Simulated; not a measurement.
# Run report: SiAsH5, single-point calculation

The run: single-point calculation of SiAsH5 (AsH2(SiH3)). Method and program: RKS r2SCANh/6-31G.

The geometry comes from this level: r2SCAN-D4/def2-TZVP.

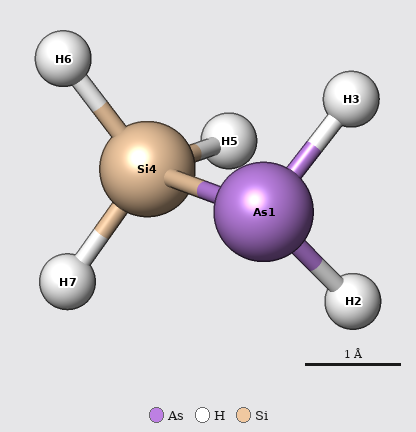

**Figure 1.** The structure as given in the input (ball-and-stick view, seen at a tilt; atoms are numbered from 1 in the order of the input). Bond lengths as drawn: As–H 1.52 Å, As–Si 2.37 Å and H–Si 1.48 Å.

Input
```yaml
crystal:
  periodic: [false, false, false]
  atoms:
    - {symbol: As, position_ang: [0.611343, 1.016001, 1.047915]}
    - {symbol: H, position_ang: [1.815703, 1.023101, 0.117909]}
    - {symbol: H, position_ang: [-0.097941, 2.077273, 0.219648]}
    - {symbol: Si, position_ang: [-0.413122, -0.735831, -0.172021]}
    - {symbol: H, position_ang: [-0.391992, -0.528717, -1.642053]}
    - {symbol: H, position_ang: [-1.822698, -0.852827, 0.280056]}
    - {symbol: H, position_ang: [0.298698, -1.999000, 0.148536]}
basis:
  gaussian: {orbitals: 6-31G}
hamiltonian: {xc: {name: r2SCANh}}
scf: {omitted_lower_state_checks: [starts]}
```

Hardware: 4 threads of Arm Neoverse V2, 23 GiB of memory available, shared host.

Launched with:
```bash
dft run in.yaml --threads 4 --pin off --events-out ev --progress --plain --max-ram 3916MiB
```

Log
```
Functional definition: r2SCANh
  name "r2SCANh"
  cite "Bursch, Neugebauer, Ehlert & Grimme, J. Chem. Phys. 156, 134105 (2022) doi:10.1063/5.0086040"
  cite "Furness, Kaplan, Ning, Perdew & Sun, J. Phys. Chem. Lett. 11, 8208 (2020) doi:10.1021/acs.jpclett.0c02405"
  cite "Furness, Kaplan, Ning, Perdew & Sun, J. Phys. Chem. Lett. 11, 9248 (2020) doi:10.1021/acs.jpclett.0c03077"
  parent r2scan
  parameter a = 0.1
  parameter k0 = 0.174
  parameter k1 = 0.065
  parameter a1 = 4.9479
  exchange = (1 - a)*r2scan_x(k0 = k0, k1 = k1, a1 = a1) + a*exact_x
  correlation = r2scan_c
these checks for a lower state are left out or cut short: starts
550 factors; integrals over basis functions are off by at most 3.3e-4 eV
mean field evaluation 1: about -68787.1478 eV, gradient 7.0e0 eV
mean field evaluation 2: about -68787.2859 eV, gradient 3.4e0 eV
mean field evaluation 4: about -68787.3350 eV, gradient 2.8e-1 eV
mean field evaluation 8: about -68787.3410 eV, gradient 5.0e-3 eV
mean field -68787.34101756 eV, -2527.8881566610 hartree, gradient 4.5e-5 eV, S^2 0.000000; 0 other end points of the search recorded, 0 dependent functions left out
reference -68787.34102643 eV, -2527.8881569868 hartree; 26, 26 occupied and 26, 26 virtual orbitals, 550 factors
Total energy: -68787.34102643 eV, -2527.8881569868 hartree
Checks for a lower state left out: starts
```

Results in brief

| quantity | value |
| --- | --- |
| outcome | converged |
| total energy | −68787.3410 eV |
| SCF solution under orbital rotations | stable |
| wall time | 0.85 s (CPU time 2.4 s) |
| peak memory | 0.12 GiB |
